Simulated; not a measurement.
# KI: which phonons feel the volume

KI, cubic, space group Fm3̄m (No. 225), a = 6.817 Å. Phonons computed with LDA by density-functional perturbation theory on 4 × 4 × 4 wavevectors.

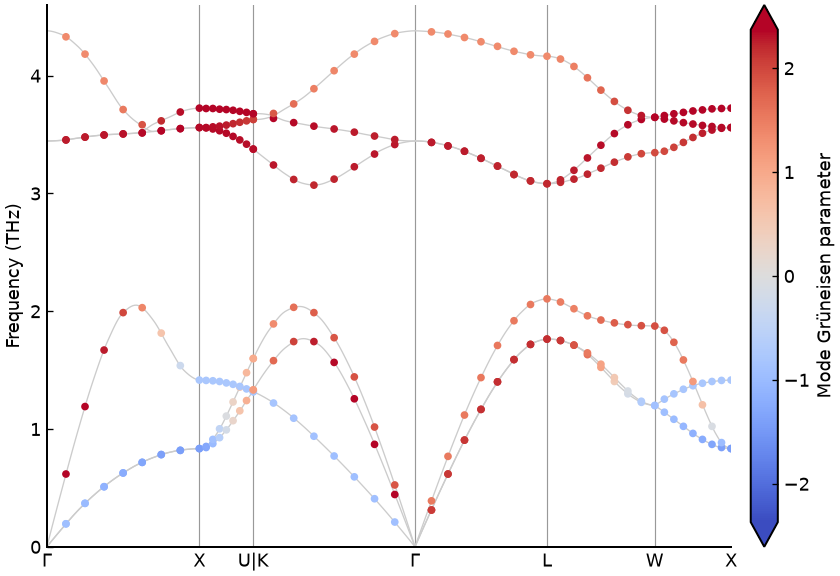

The Grüneisen parameter of a mode, −d ln ω / d ln V, tells how its frequency responds to a change of volume; here it comes from phonons at 98.0 and 102.0 % of the volume. Apart from Γ itself it runs on this path from −1.42 (at X, 0.83 THz) to 2.41 (between Γ and K, about 13 % of the way from Γ, 0.44 THz). 23 % of the points are negative: these modes stiffen as the crystal expands, and where they dominate, at low temperature, they can make it contract on heating.

Cost of the run (DFPT phonons, LDA, KI, 2 atoms, k-mesh 8×8×8, cutoff 420 eV, q-mesh 4×4×4): 3.2 min of wall time on 4 threads of Arm Neoverse V1, shared host.
